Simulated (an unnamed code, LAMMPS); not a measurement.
# Structural relaxation of Al2O3 with crystalline order left by the classical run (155 atoms)

Aim: bring Al2O3 with crystalline order left by the classical run (155 atoms) to a nearby minimum of the energy and see what moves.

Calculated with the unnamed code; Kohn-Sham DFT, PBE, PAW (set soft_2), plane waves.

**Experiments to compare with.** The mean number of oxygen atoms around aluminium in anodized alumina glass was determined from the peak areas of a solid-state aluminium NMR spectrum (“Structure of alumina glass”, 2022, PMC8752723): number of O about Al 4.73.

## (1) Set-up

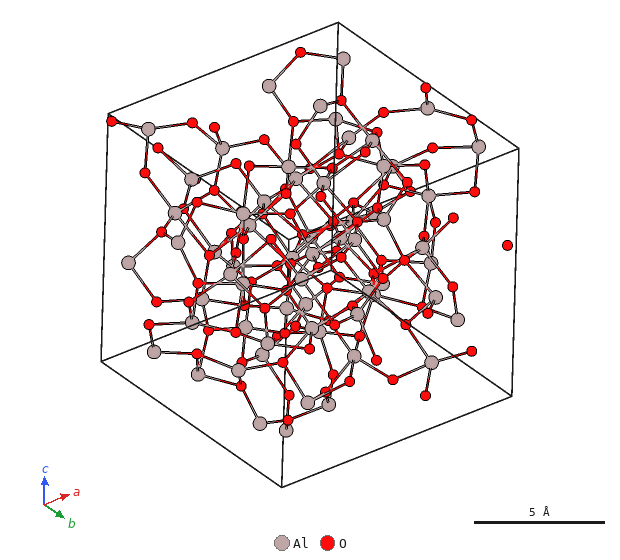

Start, viewed from a free direction; aluminium light grey, oxygen red. Bonds to atoms that aren't drawn are left out. Some periodic images of atoms are drawn too.

The cell holds 155 atoms: 62 Al and 93 O. Its edges and angles: a = 11.340 Å, b = 11.340 Å, c = 11.340 Å, α = 90.0°, β = 90.0°, γ = 90.0°. 155 atoms (62 Al, 93 O) placed at random at 3.6 g/cm³, melted at 5000 K for 10 ps at fixed volume with the Morse and Coulomb pair potential with partial charges (Pedone, Malavasi, Menziani, Cormack and Segre, J. Phys. Chem. B 110, 11780 (2006)). Quenched from 5000 K to 300 K at 20 K/ps and fixed volume, held 5 ps, then minimised at fixed cell.

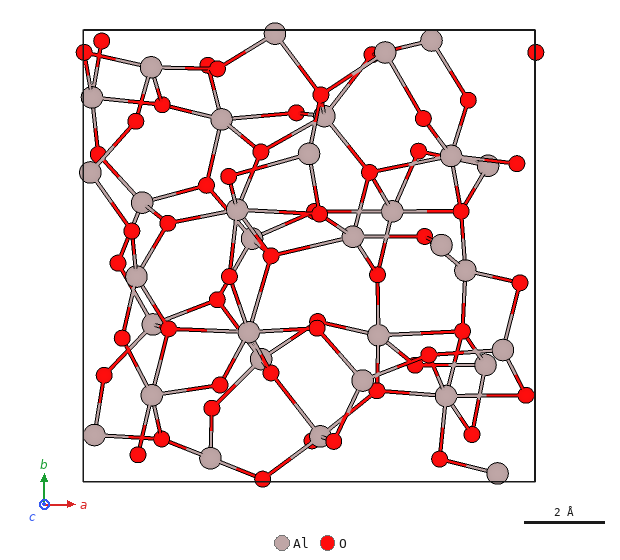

A slice 6 Å thick through the middle of the cell. Bonds to atoms that aren't drawn are left out.

What the set-up can't give: The quench rate of 20 K/ps is orders of magnitude faster than experiment, which tends to freeze in extra defects. The network of bonds at the start is that of the classical potential that made the cell. Only the Γ point is sampled, in a cell whose shortest periodic width is 11 Å.

## (2) The classical run that made the cell

A classical potential makes the cell.

This step: classical MD, Morse and Coulomb pair potential with partial charges (Pedone, Malavasi, Menziani, Cormack and Segre, J. Phys. Chem. B 110, 11780 (2006)) (LAMMPS 22 Jul 2025 - Update 4).

in.lmp

```
# melt-quench of Al62O93
units metal
atom_style charge
boundary p p p
region box block 0 11.3402 0 11.3402 0 11.3402
create_box 2 box
mass 1 26.9815   # Al
mass 2 15.9990   # O
create_atoms 1 random 62 207889 NULL overlap 1.5 maxtry 2000
create_atoms 2 random 93 207896 NULL overlap 1.5 maxtry 2000
pair_style hybrid/overlay pedone 5.5 coul/long 8.0
pair_coeff * * coul/long
pair_coeff 1 2 pedone 0.361581 1.900442 2.164818 0.9   # Al-O
pair_coeff 2 2 pedone 0.042395 1.379316 3.618701 22   # O-O
set type 1 charge 1.8
set type 2 charge -1.2
kspace_style pppm 1.0e-4
neigh_modify delay 0 every 1 check yes
thermo_style custom step time temp pe press density
thermo_modify norm yes
timestep 0.002
thermo 100
min_style cg
minimize 1e-4 1e-4 200 2000
reset_timestep 0
velocity all create 5000 207890 mom yes dist gaussian
fix lim all nve/limit 0.05
fix lan all langevin 5000 5000 0.2 207891 zero yes
thermo 500
run 1000 post no
unfix lim
unfix lan
thermo 833
fix md all nvt temp 5000 5000 0.2
run 5000 post no
unfix md
thermo 11750
fix md all nvt temp 5000 300 0.2
run 117500 post no
unfix md
thermo 1250
fix md all nvt temp 300 300 0.2
run 2500 post no
unfix md
thermo 100
min_style cg
minimize 0 1e-3 2000 20000
write_dump all custom glass.dump id type xs ys zs modify sort id
```

Run with:

```
> lmp -in in.lmp -log none -nocite
```

Numbers of over 12 decimals in the logs are rounded to 6 here.

The log of the run:

```text
LAMMPS (22 Jul 2025 - Update 4)
Created orthogonal box = (0 0 0) to (11.3402 11.3402 11.3402)
Created 62 atoms
Created 93 atoms
PPPM initialization ...
  G vector (1/distance) = 0.37865956
  grid = 12 12 12
  estimated relative force accuracy = 7.2540832e-05
   Step          Time           Temp          PotEng         Press         Density
         0   0              0             -2.0210866      1161726.6      3.5989718
        80   0.16           0             -13.537013      27616.295      3.5989718
Minimization stats:
  Stopping criterion = energy tolerance
[... 36 lines left out ...]
    125000   250            274.24228     -13.649928     -61243.809      3.5989718
    126000   252            297.18143     -13.654037     -69876.376      3.5989718
   Step          Time           Temp          PotEng         Press         Density
    126000   252            297.18143     -13.654037     -69876.376      3.5989718
    126012   252.024        297.18143     -13.693233     -75455.851      3.5989718
Minimization stats:
  Stopping criterion = linesearch alpha is zero
  Energy initial, next-to-last, final =
     -13.6540372371322  -13.6932334347182  -13.6932334347182
  Force two-norm initial, final = 15.124499 0.57906073
  Iterations, force evaluations = 12 57
```

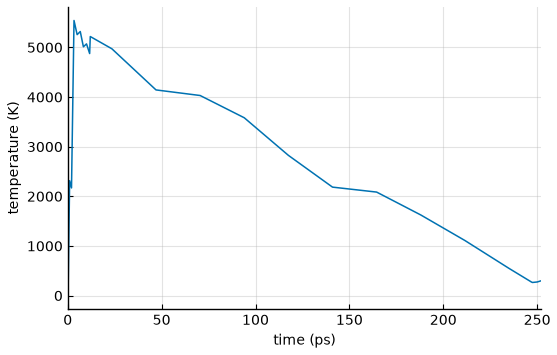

Temperature against time.

## (3) Single point at the start

The forces at the start show how far the geometry lies from a minimum of this functional.

input.yaml

```yaml
crystal:
  lattice:
    - [11.3402, 0.0, 0.0]
    - [0.0, 11.3402, 0.0]
    - [0.0, 0.0, 11.3402]
  atoms:
    - { symbol: Al, position: [0.14992, 0.91733, 0.64173] }
    - { symbol: Al, position: [0.11758, 0.45407, 0.62948] }
    - { symbol: Al, position: [0.52477, 0.10039, 0.45453] }
    - { symbol: Al, position: [0.0481, 0.95574, 0.19074] }
    - { symbol: Al, position: [0.01551, 0.68467, 0.72764] }
    - { symbol: Al, position: [0.50764, 0.74595, 0.2137] }
    - { symbol: Al, position: [0.5402, 0.02211, 0.16465] }
    - { symbol: Al, position: [0.61839, 0.22397, 0.67162] }
    - { symbol: Al, position: [0.6582, 0.05643, 0.89748] }
    - { symbol: Al, position: [0.30605, 0.80214, 0.41548] }
    - { symbol: Al, position: [0.74255, 0.319, 0.86677] }
    - { symbol: Al, position: [0.39366, 0.2715, 0.30729] }
    - { symbol: Al, position: [0.77081, 0.97689, 0.38129] }
    - { symbol: Al, position: [0.8961, 0.69958, 0.28425] }
    - { symbol: Al, position: [0.39322, 0.64316, 0.01572] }
    - { symbol: Al, position: [0.28145, 0.05199, 0.40256] }
    - { symbol: Al, position: [0.91705, 0.01824, 0.70242] }
    - { symbol: Al, position: [0.75116, 0.14762, 0.13069] }
    - { symbol: Al, position: [0.02458, 0.10332, 0.44165] }
    - { symbol: Al, position: [0.53588, 0.47676, 0.17896] }
    - { symbol: Al, position: [0.01915, 0.85085, 0.45319] }
    - { symbol: Al, position: [0.68405, 0.59854, 0.33396] }
    - { symbol: Al, position: [0.5968, 0.54247, 0.55361] }
    - { symbol: Al, position: [0.25447, 0.54626, 0.82935] }
    - { symbol: Al, position: [0.26084, 0.79795, 0.81374] }
    - { symbol: Al, position: [0.91094, 0.608, 0.99558] }
    - { symbol: Al, position: [0.15154, 0.1913, 0.64059] }
    - { symbol: Al, position: [0.37355, 0.53817, 0.35068] }
    - { symbol: Al, position: [0.50381, 0.27991, 0.02943] }
    - { symbol: Al, position: [0.92566, 0.87294, 0.9698] }
    - { symbol: Al, position: [0.6026, 0.80669, 0.97583] }
    - { symbol: Al, position: [0.65337, 0.3241, 0.35754] }
    [... 117 atom lines left out ...]
    - { symbol: O, position: [0.11622, 0.79801, 0.74986] }
    - { symbol: O, position: [0.89752, 0.89328, 0.80843] }
    - { symbol: O, position: [0.24913, 0.91576, 0.92206] }
    - { symbol: O, position: [0.02643, 0.24297, 0.97609] }
    - { symbol: O, position: [0.00182, 0.9506, 0.58314] }
    - { symbol: O, position: [0.86043, 0.10456, 0.40252] }
kpoints:
  mp_grid: { grid: [1, 1, 1] }
hamiltonian:
  xc: pbe
scf:
  occupations: { method: fixed }
output:
  forces: true
```

Run with:

```
> dft run input.yaml --threads 4 --pin off --max-ram 8192MiB --backend cpu --events-out ev --progress --plain --runs-dir out
```

The log of the run:

```text
Engine: dft, aarch64-unknown-linux-gnu
Pseudopotentials: kind: paw
Pseudopotential: Al, paw, valence charge 3, recommended cutoff 420 eV (normal), Al.paw
Pseudopotential: O, paw, valence charge 6, recommended cutoff 420 eV (normal), O.paw
Functional definition: PBE
  parameter kappa = 0.804
  parameter beta = 0.066725
  exchange = pbe_x(kappa = kappa, mu = beta*pi^2/3)
  correlation = pbe_c(beta = beta)
Crystal: 155 atoms, lattice volume = 1458.351 Å³
Basis set: ecut = 420 eV, 28425 PW (Γ), exchange–correlation on 160×160×160 points (8 copies of the dense FFT grid, shifted against one another)
Bands: 527, of which v1, the nominal top of the filled ones, is band 372 counted from 1 (371 counted from 0)
Symmetry: 1 space group operations
Space group: P1 (ITA 1), of the structure as read, at distance tolerance 1.1e-4 Å
k-points: 1
Non-local potential: Al, projectors of the file, l = 0: 2, l = 1: 2, l = 2: 1
Non-local potential: O, projectors of the file, l = 0: 2, l = 1: 2, l = 2: 1
PAW form: soft (Blöchl's): semilocal exchange-correlation on the pseudo side does not see the compensation charge
PAW one-centre angular grid: Al, 110 points (default); XC on 64 Gauss nodes
PAW one-centre angular grid: O, 110 points (default); XC on 64 Gauss nodes
Initial density: superposition of atomic densities (neutral atoms: chi_scale 0, normalization atom), corrected by the library's trained network
Initial wavefunctions: pseudopotential atomic-orbital guess
Functional: x = pbe(κ = 0.804, μ = 0.219515), c = pbe(β = 0.066725)
SCF iter   1: F=—  HF=-86306.282894 eV  |F-HF|=—  |Δ(HF+E_count)|=         —  Δρ=2.57e-3  dr2=2.13e-1  ethr=1.77e-3  ⟨swp⟩=5.0  Hψ=1694  notcnv=0  defer=152
preconditioner: auto → Resta (q_TF=auto, 2.439 Å⁻¹)  ε∞=3.6  [insulator: Δε(μ)=4.076 eV  Ē_g=16.466 eV  n_scr=364 (ndim 8)  ℏωp=26.5 eV  f_vac=0.000  ε∞_Penn≈3.6]
SCF iter   2: F=—  HF=-86306.241399 eV  |F-HF|=—  |Δ(HF+E_count)|=   4.15e-2  Δρ=1.33e-3  dr2=4.84e-2  ethr=2.86e-5  ⟨swp⟩=3.0  Hψ=687  notcnv=0  defer=153
SCF iter   3: F=—  HF=-86306.237029 eV  |F-HF|=—  |Δ(HF+E_count)|=   4.37e-3  Δρ=5.63e-4  dr2=8.81e-3  ethr=6.50e-6  ⟨swp⟩=3.0  Hψ=662  notcnv=0  defer=114
automatic band count: iteration 3 solves 488 bands in place of 527: the levels show a gap, and the empty bands left out lie too high to hold charge; the band table lists the bands solved (type scf.n_extra_bands for more)
SCF iter   4: F=—  HF=-86306.235499 eV  |F-HF|=—  |Δ(HF+E_count)|=   1.53e-3  Δρ=2.10e-4  dr2=5.40e-4  ethr=1.18e-6  ⟨swp⟩=2.0  Hψ=668  notcnv=0  defer=114
SCF iter   5: F=—  HF=-86306.235488 eV  |F-HF|=—  |Δ(HF+E_count)|=   1.08e-5  Δρ=1.11e-4  dr2=1.32e-4  ethr=7.26e-8  ⟨swp⟩=2.0  Hψ=666  notcnv=0  defer=114
SCF iter   6: F=—  HF=-86306.235473 eV  |F-HF|=—  |Δ(HF+E_count)|=   1.45e-5  Δρ=2.41e-5  dr2=5.92e-6  ethr=1.78e-8  ⟨swp⟩=2.0  Hψ=684  notcnv=0  defer=110
SCF iter   7: F=—  HF=-86306.233595 eV  |F-HF|=—  |Δ(HF+E_count)|=   1.88e-3  Δρ=1.07e-5  dr2=1.03e-6  ethr=7.96e-10  ⟨swp⟩=2.0  Hψ=860  notcnv=0  defer=109
SCF iter   8: F=—  HF=-86306.233595 eV  |F-HF|=—  |Δ(HF+E_count)|=   4.87e-7  Δρ=4.51e-6  dr2=2.18e-7  ethr=1.39e-10  ⟨swp⟩=2.0  Hψ=746  notcnv=0  defer=109
SCF iter   9: F=-86306.233595 eV  HF=-86306.233595 eV  |F-HF|=1.34e-8  |Δ(HF+E_count)|=   1.89e-8  Δρ=1.54e-6  dr2=2.47e-8  ethr=1.34e-11  ⟨swp⟩=4.0  Hψ=1387  notcnv=0
SCF 1 converged in 9 iterations: F = -86306.233595 eV  dr2 = 2.47e-8
  greatest PAW one-centre occupation: 0.866 electrons in one spin orbital (limit 2), on the O atom at site 86 (counted from 0), in its partial waves of l = 0
SCF converged after 9 iterations
Free energy (F): -86306.233595 eV
Harris-Foulkes:  -86306.233595 eV  (|F-HF|=1.34e-8)
Internal energy: -86306.233595 eV  (E = F + TS)
E sigma→0 (E₀):  -86306.233595 eV
Fermi energy:    7.365368 eV
--- Per-component energies (eV) ---
  E_band       = 175.862874
  E_kinetic    = 18253.799094
  E_local      = -33555.701805  (includes V_loc(G=0)·N_el)
  E_nonlocal   = 5051.095027
  E_hartree    = 12401.595276
  E_xc         = -9474.479833
  E_vxc        = -10752.300002  (∫ρ·V_xc dr)
  E_paw        = -43744.744023  (= ΣΔE_a)
  E_vpaw       = -3624.449148  (= ΣTr[D̂ρ^β])
  E_aug_tail   = 0.235114  (compensation charges beyond the density's cutoff)
  E_ewald      = -35238.032445
  E_smearing   = -0.000000  (= −TS)
  E_closure    = 0.000000  (closes the sum)
  Σ components = -86306.233595   (vs F -86306.233595, Δ=0.00e0)
--- Forces (eV/Å), atoms counted from 1 ---
  atom   1  Al    -0.00105290     0.19670980     0.07341369
  atom   2  Al    -0.07274423    -0.00320979    -0.00349098
  atom   3  Al    -0.13071312     0.02940896     0.14728108
  atom   4  Al    -0.18860967     0.24851488    -0.00990287
  atom   5  Al    -0.21968201    -0.41145356    -0.49354834
  atom   6  Al    -0.26582893    -0.24949082    -0.02568618
  atom   7  Al    -0.17925271     0.11984871     0.03347564
  atom   8  Al     0.87736834    -0.05330551     0.00898333
  atom   9  Al     0.26365871     0.35014353    -0.14547760
  atom  10  Al     0.45087240    -0.57174387    -0.02639795
  atom  11  Al     0.16872624    -0.00220939    -0.23652797
  atom  12  Al     0.11037946    -0.36363744     0.21978428
  atom  13  Al    -0.23391269    -0.31600052     0.36574659
  atom  14  Al    -0.43878167     0.40851994     0.22965198
[...]
atom 154  O      0.16235101     0.20934900    -0.36244606
  atom 155  O      0.80155856     0.32553867    -0.86295989
  max |Σ_I F_I| component: 1.51e-4 eV/Å
```

The job ended after 16 s (4 threads of Arm Neoverse V2, shared host; peak memory 2 GiB; 60 s of CPU time).

Numbers from this run:

```yaml
free_energy: -86306.2336 eV
free_energy_per_atom: -556.8144 eV/atom
scf_cycles: 9
r_m_s_force_component: 0.4062 eV/Å
longest_force: 1.618 eV/Å
fermi_energy: 7.365 eV
```

The r.m.s. force component of 0.41 eV/Å sets the starting point.

Neighbours are counted within 2.49 Å (O-Al).

Length of the force by element and coordination:

```csv
element,coordination,atoms,mean length of the force (eV/Å),spread,least,most
Al,all,62,0.475,0.189,0.0729,0.966
Al,4,15,0.567,0.203,0.290,0.966
Al,5,21,0.463,0.205,0.0729,0.879
Al,6,26,0.432,0.143,0.127,0.710
O,all,93,0.749,0.300,0.166,1.62
O,3,52,0.720,0.245,0.241,1.34
O,4,40,0.792,0.358,0.166,1.62
O,5,1,0.542,0,0.542,0.542
```

## (4) Relaxation

The atoms are relaxed in the fixed cell, aiming at the force tolerance of the input.

Changes to input.yaml since step 3:

```diff
@@ -15 +15,4 @@
   forces: true
+relax:
+  f_tol: 0.05
+  max_steps: 120
```

The log of the run:

```text
[...]
Crystal: 155 atoms, lattice volume = 1458.351 Å³
Basis set: ecut = 420 eV, 28425 PW (Γ), exchange–correlation on 160×160×160 points (8 copies of the dense FFT grid, shifted against one another)
Bands: 527, of which v1, the nominal top of the filled ones, is band 372 counted from 1 (371 counted from 0)
Symmetry: 1 space group operations
[...]
k-points: 1
[...]
SCF iter   1: F=—  HF=-86306.282894 eV  |F-HF|=—  |Δ(HF+E_count)|=         —  Δρ=2.57e-3  dr2=2.13e-1  ethr=1.77e-3  ⟨swp⟩=5.0  Hψ=1694  notcnv=0  defer=152
[...]
SCF iter   6: F=-86306.233593 eV  HF=-86306.233593 eV  |F-HF|=2.33e-7  |Δ(HF+E_count)|=   2.02e-5  Δρ=2.39e-5  dr2=5.85e-6  ethr=8.40e-9  ⟨swp⟩=2.0  Hψ=1546  notcnv=0
SCF 1 converged in 6 iterations: F = -86306.233593 eV  dr2 = 5.85e-6
[...]
relax step   1: F+E_penalty+E_count = -86306.23359317 eV  Δ(F+E_penalty+E_count) = +0.000e0 eV  max|allowed force component| = 1.371e0 eV/Å  Δτ_max = 0.0000 Å  (6 SCF iters, dr2 threshold 6.25e-5 eV, accepted)
[...]
relax step   2: F+E_penalty+E_count = -86307.53809990 eV  Δ(F+E_penalty+E_count) = -1.305e0 eV  max|allowed force component| = 7.177e-1 eV/Å  Δτ_max = 0.0454 Å  (5 SCF iters, dr2 threshold 1.00e-4 eV, accepted)
[...]
relax step   3: F+E_penalty+E_count = -86309.00533753 eV  Δ(F+E_penalty+E_count) = -1.467e0 eV  max|allowed force component| = 2.035e-1 eV/Å  Δτ_max = 0.2000 Å  (7 SCF iters, dr2 threshold 3.22e-5 eV, accepted)
[...]
relax step   4: F+E_penalty+E_count = -86309.09259070 eV  Δ(F+E_penalty+E_count) = -8.725e-2 eV  max|allowed force component| = 7.094e-2 eV/Å  Δτ_max = 0.2000 Å  (7 SCF iters, dr2 threshold 3.33e-6 eV, accepted)
[...]
relax step   5: F+E_penalty+E_count = -86309.10430610 eV  Δ(F+E_penalty+E_count) = -1.172e-2 eV  max|allowed force component| = 2.736e-2 eV/Å  Δτ_max = 0.0598 Å  (8 SCF iters, accepted)
SCF converged after 8 iterations
Free energy (F): -86309.104306 eV
[...]
Internal energy: -86309.104306 eV  (E = F + TS)
E sigma→0 (E₀):  -86309.104306 eV
Fermi energy:    7.348066 eV
[...]
--- Forces (eV/Å), atoms counted from 1 ---
  atom   1  Al     0.00144218     0.00063086    -0.00717027
  atom   2  Al     0.01986385     0.00764873    -0.00160582
  atom   3  Al     0.00045491    -0.00285274    -0.00327090
  atom   4  Al     0.01687016    -0.01715657    -0.00152507
  atom   5  Al     0.00116330     0.00358974    -0.00143098
  atom   6  Al    -0.00468072     0.01157823    -0.00007715
  atom   7  Al     0.00154247    -0.00580517    -0.00382993
  atom   8  Al    -0.00849580    -0.01083165     0.00531597
  atom   9  Al    -0.01267453    -0.00264999     0.01034124
  atom  10  Al    -0.00349317     0.00116245    -0.00359610
  atom  11  Al     0.00275664    -0.00092262    -0.01352981
  atom  12  Al    -0.01190865    -0.01313708    -0.00313173
  atom  13  Al    -0.00027407     0.00288418    -0.00588114
  atom  14  Al    -0.00182939     0.00602971    -0.00359033
[...]
atom 154  O     -0.00621229     0.00483764     0.01069589
  atom 155  O      0.00039452    -0.00136541     0.00361066
  max |Σ_I F_I| component: 3.99e-5 eV/Å
--- Relaxed structure (5 steps of the walk, 5 accepted, 0 SCFs on fresh bases) ---
  F+E_penalty+E_count = -86309.10430610 eV   max|allowed force component| = 2.736e-2 eV/Å
  atoms:
    - { symbol: Al, position: [0.149033, 0.922139, 0.636079] }
    - { symbol: Al, position: [0.117590, 0.451062, 0.625160] }
    - { symbol: Al, position: [0.526815, 0.093288, 0.457455] }
    - { symbol: Al, position: [0.040333, 0.967411, 0.187738] }
[...]
- { symbol: O, position: [0.858522, 0.102038, 0.399090] }
```

Wall time 64 s (4 threads); peak memory 2 GiB; 4.2 min of CPU time.

Step by step:

| step | energy less that of the first step (eV) | largest force component (eV/Å) |
| --- | --- | --- |
| 1 | 0.0000 | 1.3708 |
| 2 | -1.3045 | 0.7177 |
| 3 | -2.7717 | 0.2035 |
| 4 | -2.8590 | 0.0709 |
| 5 | -2.8707 | 0.0274 |

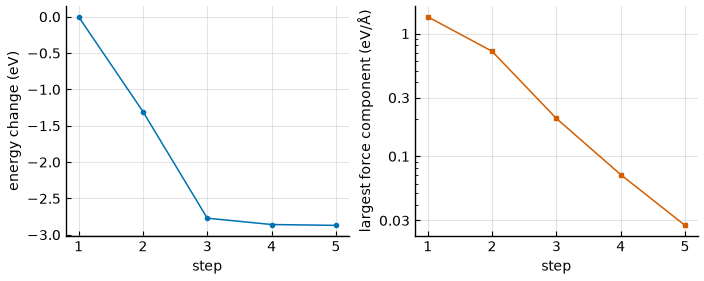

Energy and largest force along the relaxation.

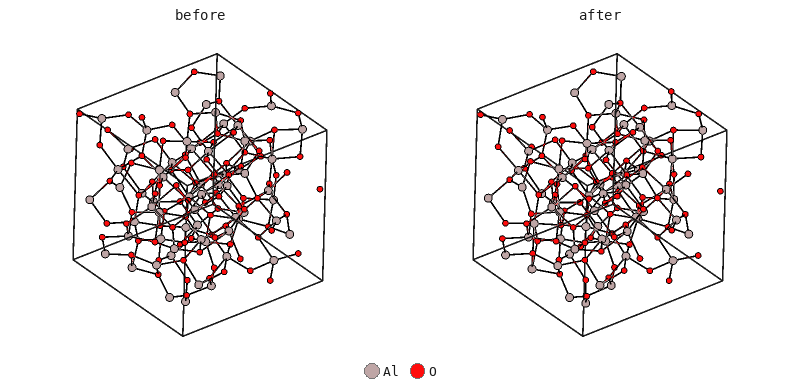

The structure before and after the relaxation, drawn at the same scale. Bonds to atoms that aren't drawn are left out.

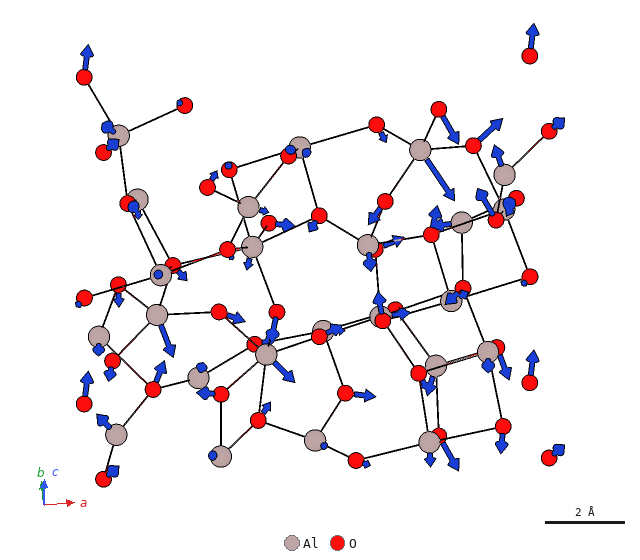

Displacements in the relaxation, exaggerated; the longest in the cell stands for 0.33 Å. Drawn is a slice 4 Å thick, seen at a slant to the ac plane. Bonds to atoms that aren't drawn are left out.

The atoms that moved most (Å):

```
atom      dx      dy      dz  length
Al11   0.174  -0.180  -0.220   0.333
O113  -0.084   0.247   0.012   0.261
Al36   0.076  -0.098  -0.208   0.242
 O90   0.093  -0.185  -0.089   0.225
O112   0.165   0.132   0.063   0.220
O121  -0.046  -0.209  -0.016   0.214
Al12   0.130  -0.132  -0.071   0.198
O114   0.052  -0.157  -0.086   0.186
```

The relaxation changed the energy by -18.5 meV/atom, and atoms moved by 0.12 Å r.m.s., 0.33 Å at most.

[end of part 1 of 2]

[Logs are printed without paths, hosts, clocks, repeated set-up lines and the standing remarks that a program may print on its own settings, such as how far it seeks lower states.]

[Hosts, paths, dates, database ids (printed as entryN), source tags and the programs' standing remarks are cut or masked in the printed files.]
